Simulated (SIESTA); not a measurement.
## A series of single points on KCl

System: KCl (Pm-3m, 2 atoms in the cell).
Method: Kohn-Sham DFT of a periodic cell, PBE, PseudoDojo 0.4 standard, converted to PSML, no spin polarisation (SIESTA 5.4.2).

The 7 runs differ only in the geometry, by an even scaling of the cell at fixed fractional positions. The structure derives from a Materials Project entry.

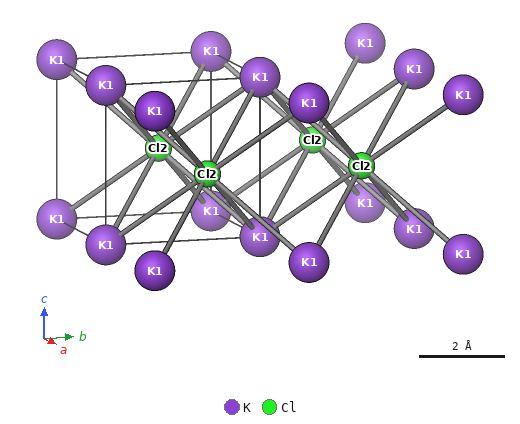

Figure 1. The structure of run 4 (ball-and-stick view of the cell of the calculation, repeated 2 × 2 × 1, seen slightly off an axis; atoms are numbered from 1 in the order of the input).

**Input of run 4**
```
SystemName                      KCl
SystemLabel                     KCl
NumberOfSpecies                 2
NumberOfAtoms                   2
%block ChemicalSpeciesLabel
  1  19 K
  2  17 Cl
%endblock ChemicalSpeciesLabel

LatticeConstant                 1.0 Ang
%block LatticeVectors
     3.8391960000     0.0000000000     0.0000000000
     0.0000000000     3.8391960000     0.0000000000
     0.0000000000     0.0000000000     3.8391960000
%endblock LatticeVectors
AtomicCoordinatesFormat         Ang
%block AtomicCoordinatesAndAtomicSpecies
     0.0000000000     0.0000000000     0.0000000000  1
     1.9195980000     1.9195980000     1.9195980000  2
%endblock AtomicCoordinatesAndAtomicSpecies

%block kgrid.MonkhorstPack
    7   0   0  0.0
    0   7   0  0.0
    0   0   7  0.0
%endblock kgrid.MonkhorstPack
XC.Functional                   GGA
XC.Authors                      PBE
PAO.BasisSize                   DZP
PAO.EnergyShift                 0.002 Ry
Mesh.Cutoff                     800 Ry
OccupationFunction              FD
ElectronicTemperature           0.05 eV
MaxSCFIterations                120
SCF.MustConverge                false
SCF.Mixer.Method                Pulay
SCF.Mixer.Weight                0.25
SCF.Mixer.History               8
SCF.DM.Tolerance                5.0e-05
SCF.H.Tolerance                 1.0e-03 eV
WriteForces                     true
Charge.Mulliken                 end
Charge.Hirshfeld                end
Charge.Voronoi                  end
SaveRho                         true
SaveElectrostaticPotential      true
%block PAO.Basis
  K 5
  n=3 0 1
    4.024
  n=4 0 2
    9.500 0.000
  n=3 1 1
    4.801
  n=4 1 1
    9.500
  n=3 2 1
    7.000
%endblock PAO.Basis
```

Command:
```bash
siesta KCl.fdf > KCl.out 2>&1
```

Run 3 has the same physical settings and fractional positions; its lattice vectors (Å) are:
```
   3.813429    0.000000    0.000000
   0.000000    3.813429    0.000000
   0.000000    0.000000    3.813429
```

**Results, with one run withheld**

```tsv
run	volume per atom (Å³)	free energy per atom, from the lowest run given (meV)	pressure (GPa)	gap on the mesh (eV)
1	26.596	3.07	0.99	5.13
2	27.162	0.47	0.49	5.03
3	27.728	?	?	?
4	28.294	0.00	−0.33	4.84
5	28.860	1.81	−0.68	4.76
6	29.426	4.75	−0.99	4.68
7	29.991	8.74	−1.26	4.60
```

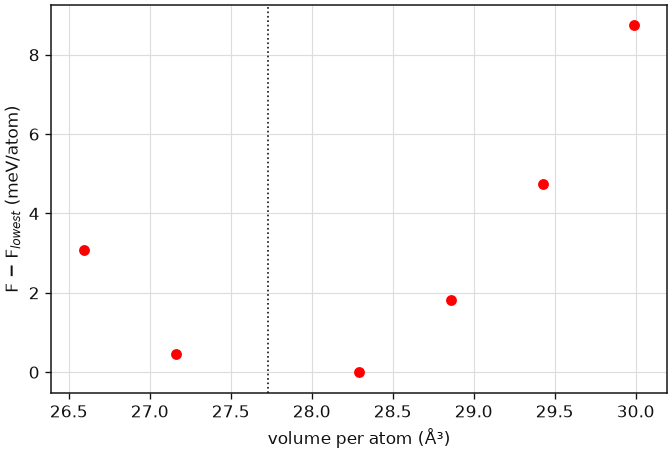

Figure 2. Free energy per atom of the runs given; the dotted line marks run 3.

Fit the runs given and predict run 3.

A cubic polynomial in V^(−2/3) (the Birch–Murnaghan form), fitted to the 6 runs given, misses them by at most 0.01 meV per atom. With x = V^(−2/3) − 0.10757 Å⁻², it reads F = 0.11298 − 898.24 x + 3.239e+05 x² + 1.002e+06 x³ (meV per atom). At run 3 it gives −0.49 meV per atom, and the run itself gives −0.50. The slope of the fit gives a pressure −dF/dV of 0.06 GPa there, and the run prints 0.06 GPa. The fit has its minimum at 27.808 Å³ per atom, where V d²F/dV² gives 19.9 GPa: the bulk modulus at this level, since symmetry fixes the shape and the positions. The gap on the mesh goes, without turning, from 5.13 eV in run 1 to 4.60 eV in run 7; run 3 has 4.93 eV. These are gaps of this functional on this mesh, which can miss the band edges; they aren't the measured gap.

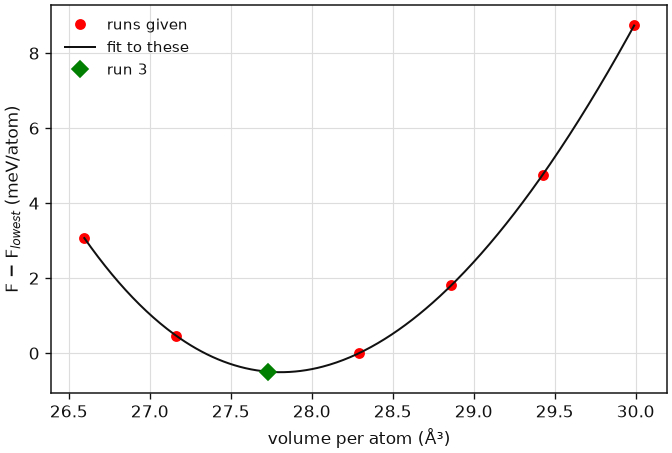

Figure 3. The fit and the withheld run.

**Some lines of the output (run 3)**
```
[...]
outcell: Cell volume (Ang**3)        :     55.4558
stepf: Fermi-Dirac step function
siesta: Etot    =     -1267.379365
siesta: FreeEng =     -1267.379365
        iscf     Eharris(eV)        E_KS(eV)     FreeEng(eV)     dDmax    Ef(eV) dHmax(eV)
siesta: E_KS(eV) =            -1267.6529
siesta: E_KS - E_eggbox =     -1267.6529
siesta: Etot    =     -1267.652867
siesta: FreeEng =     -1267.652867
siesta:         Fermi =      -6.374582
siesta: Cell volume =         55.455794 Ang**3
    Orbital volume contribution        =           2.550379 eV
```

Notes: Points of doubt noted for this run: mulliken charges of long orbitals. With a small basis of atomic orbitals these values can differ much from converged plane-wave results.

Timing: 7 timed runs behind this (PBE single point; inputs of 2 atoms) needed 32 to 46 s of wall time each (median 41 s), on one thread of Arm Neoverse V1. The hosts were shared, so the times are rough.
